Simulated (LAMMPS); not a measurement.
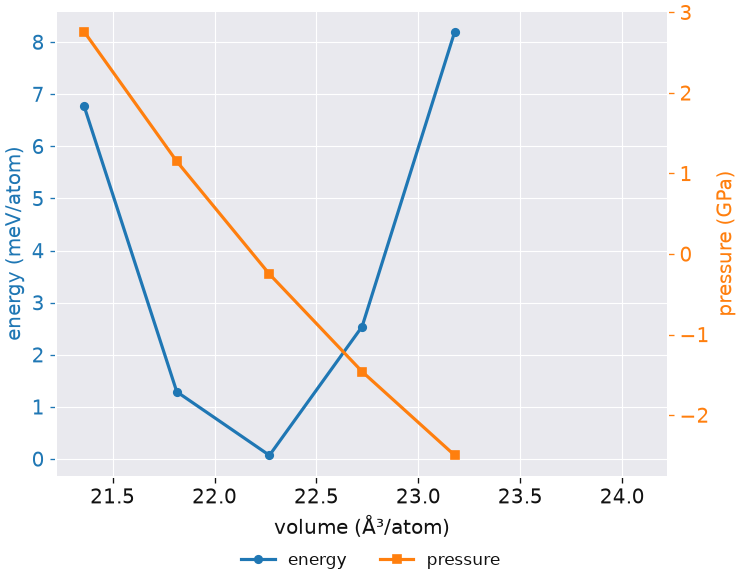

The picture above shows the energy and pressure against volume for Cd, space group Im-3m (No. 229).

Structure:
```yaml
crystal:
  lattice:
    - [-1.78432, 1.78432, 1.78432]
    - [1.78432, -1.78432, 1.78432]
    - [1.78432, 1.78432, -1.78432]
  atoms:
    - { symbol: Cd, position: [0.00000, 0.00000, 0.00000] }
```

Calculation (LAMMPS 22 Jul 2025 update 4): interatomic potential or force field; energies at scaled volumes of the given cell, shape and fractions fixed unless a setting frees them, counted from the fit's minimum, third-order Birch-Murnaghan fit.

```json
{"setting": "method", "value": "analytic-bond-order"}
{"setting": "potentials", "value": "CdTeZn.bop.table"}
```

The points at volume 23.63 Å³/atom and 24.09 Å³/atom are left out of the plot. What values does the calculation give there?

```csv
volume (Å³/atom),energy (meV/atom),pressure (GPa)
23.63,16.60,-3.40
24.09,27.36,-4.17
```

The LAMMPS run behind this took 0.26 s of wall time on one thread of Arm Neoverse V1. The command was `lmp -in in.lammps -log none -nocite`. The host was shared with other jobs.
